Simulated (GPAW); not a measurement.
# CsI (Pm-3m): ε∞ against the local-field cutoff

The size of the dielectric matrix of CsI (Pm-3m) is raised step by step, on the same bands.

Cell: a, b, c = 4.567, 4.567, 4.567 Å (primitive vectors), 2 atoms.

Method: GPAW 26.7.0, PBE, RPA, k-mesh 8×8×8, Lorentzian half width 0.15 eV.

Launch of the response step: `OMP_NUM_THREADS=1 python df.py`. The series took 5.4 min in all, its band step included, on 1 thread of Arm Neoverse V2 (shared host).

```
cutoff (eV)  time of the step (s)      ε∞
         20                    12  3.0940
         40                    13  3.0585
         60                    14  3.0497
        100                    22  3.0457
        150                    56       ?
```

The number of plane waves grows as cutoff^(3/2); a common extrapolation takes the result as linear in its inverse.

Working, on the rows shown:

| x = cutoff^(−3/2) (eV^−3/2) | y = ε∞ |
| --- | --- |
| 0.0111803 | 3.094 |
| 0.00395285 | 3.0585 |
| 0.00215166 | 3.0497 |
| 0.001 | 3.0457 |

Means: x̄ = 0.0045712, ȳ = 3.062. Σ(x − x̄)(y − ȳ) = 0.0003016, Σ(x − x̄)² = 6.267e-05. Slope = 0.0003016 / 6.267e-05 = 4.813; intercept = ȳ − slope · x̄ = 3.04. The line misses the rows shown by at most 0.00091.

Q: Fill in the last column of the withheld row.

A: At x = 0.00054433 the line gives y = 3.0426. The run gave 3.0440, so the extrapolation is off by 0.0014, 3 % of the range in the table.

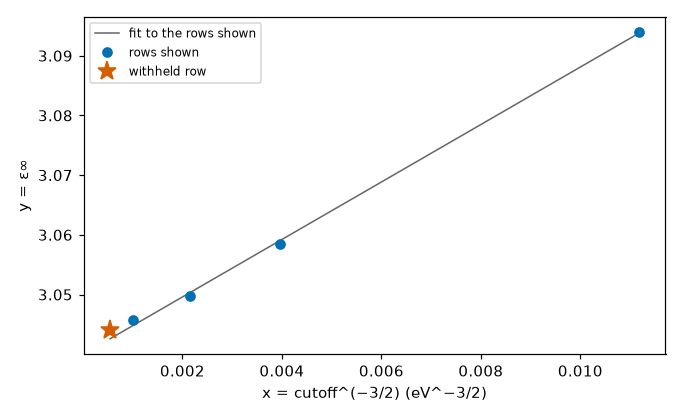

Refitted with all rows, the slope is 4.753 and the intercept 3.0405. The line reaches 3.040 at infinite cutoff, 0.1 % from the last run, while the last two runs differ by 0.06 %. ε∞ moves in steps as shells of reciprocal vectors enter, so the limit is good only to about the larger of these. Excitons are left out; PBE gaps are as a rule too small. The values come from a sum over the points of one k-mesh and carry its error, which grows as the direct gap shrinks. Spin-orbit coupling is left out.

[Logs are printed without paths, hosts, clocks, repeated set-up lines and the standing remarks that a program may print on its own settings, such as how far it seeks lower states.]
